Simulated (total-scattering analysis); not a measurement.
# Thermal motion in the fcc solid solution Cu₀.₅₅Au₀.₄₅

500 atoms of the fcc solid solution Cu₀.₅₅Au₀.₄₅ were heated step by step at zero pressure. The method: classical molecular dynamics, EAM universal-3 functions (Foiles, Baskes and Daw, Phys. Rev. B 33, 7983 (1986)). On the left stands the X-ray G(r) at four temperatures, each an average over 5.2 ps, on the right the mean square displacement along one direction. The run at 1070 K is left out, neither a sound crystal nor a full liquid.

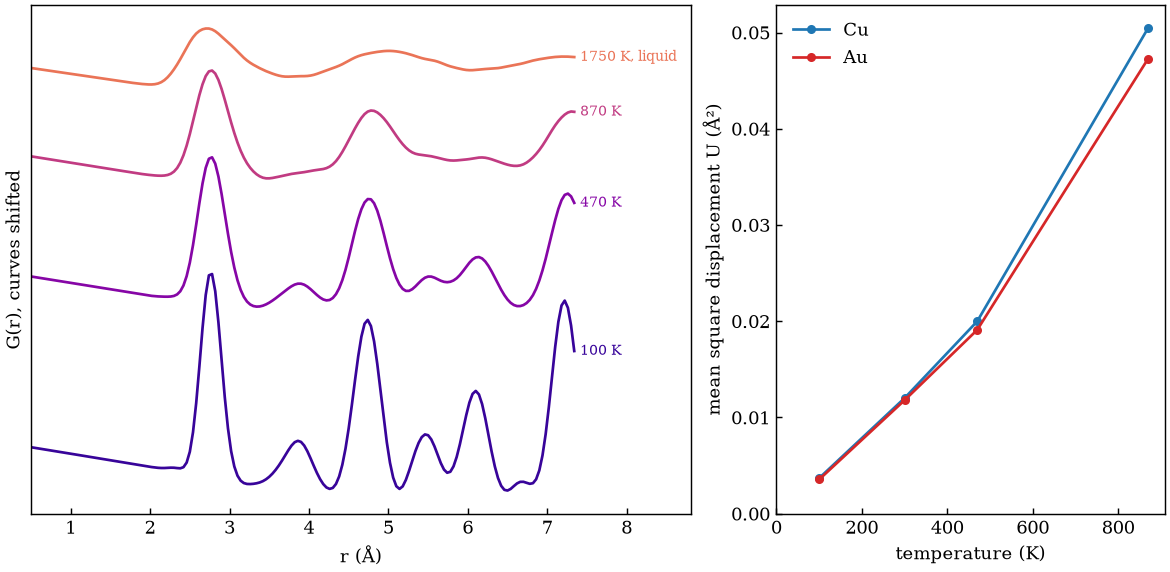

The peaks of G(r) are the distances between atoms; small ripples between them can come from the limited range of Q. Heating makes them wider and lower, since every atom swings further: U of Cu grows from 0.012 Å² at 300 K to 0.050 Å² at 870 K. Over that range T rises 2.9-fold and U between 4.0-fold (Au) and 4.2-fold (Cu), more than in proportion, since the vibrations aren't quite harmonic. The motion is classical, so U goes to zero with the temperature; real atoms keep their zero-point motion. The crystal still holds at 870 K, and the run at 1750 K is liquid. A periodic crystal has no surface where melting could begin and overheats, so these runs only say that the potential's melting point lies below 1750 K.

Values given without a source come from calculations.

The run (LAMMPS, dynamics of 29500 steps in all, Cu277Au223, 500 atoms) took 21 s on 1 thread of Arm Neoverse V1, shared host.
